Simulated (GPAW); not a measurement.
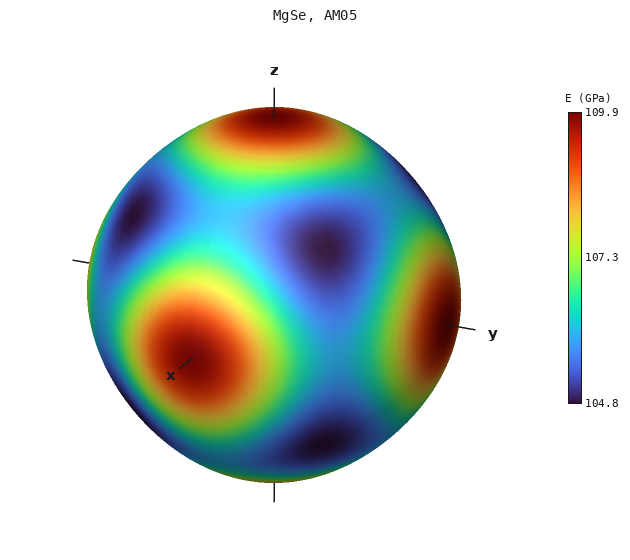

The plot gives the computed Young's modulus as a surface whose radius and colour give its value in each direction for MgSe, space group Fm-3m (No. 225).

Starting cell:
```yaml
crystal:
  lattice:
    - [0.00000, 2.72882, 2.72882]
    - [2.72882, 0.00000, 2.72882]
    - [2.72882, 2.72882, 0.00000]
  atoms:
    - { symbol: Se, position: [0.50000, 0.50000, 0.50000] }
    - { symbol: Mg, position: [0.00000, 0.00000, 0.00000] }
```

Calculation (GPAW 26.7.0): PAW DFT in plane waves, on a grid or in atomic orbitals, no spin polarisation; elastic constants in Voigt order on the axes of the given cell. Level: AM05.

k mesh 8×8×8; occupations Fermi–Dirac; smearing width 0.05 eV; potentials PAW data sets made by gpaw setup for the functional; wave cutoff 800 eV; read at relaxed cell; program settings basis pw, grid held yes.

The cell shown is the relaxed one, at which the result was read.

Question: How anisotropic is Young's modulus?

Answer: Over all directions E runs from 105 to 110 GPa, a ratio of 1.05, so the solid is nearly isotropic.

Question: What is E along the Cartesian axes and along their diagonal?

Answer: E is 110 GPa along x, y and z alike, and 105 GPa along the body diagonal x + y + z.

The computed values:

Stiffness matrix C (GPa), Voigt order:
```csv
,xx,yy,zz,yz,xz,xy
xx,123.9,33.2,33.2,0.0,0.0,0.0
yy,33.2,123.9,33.2,0.0,0.0,0.0
zz,33.2,33.2,123.9,0.0,0.0,0.0
yz,0.0,0.0,0.0,42.8,0.0,0.0
xz,0.0,0.0,0.0,0.0,42.8,0.0
xy,0.0,0.0,0.0,0.0,0.0,42.8
```

Cost: the AM05 elastic-constant run behind this (2 atoms in its input) needed 5 min of wall time on one thread of Arm Neoverse V1. The host was shared with other jobs, which can slow a run.
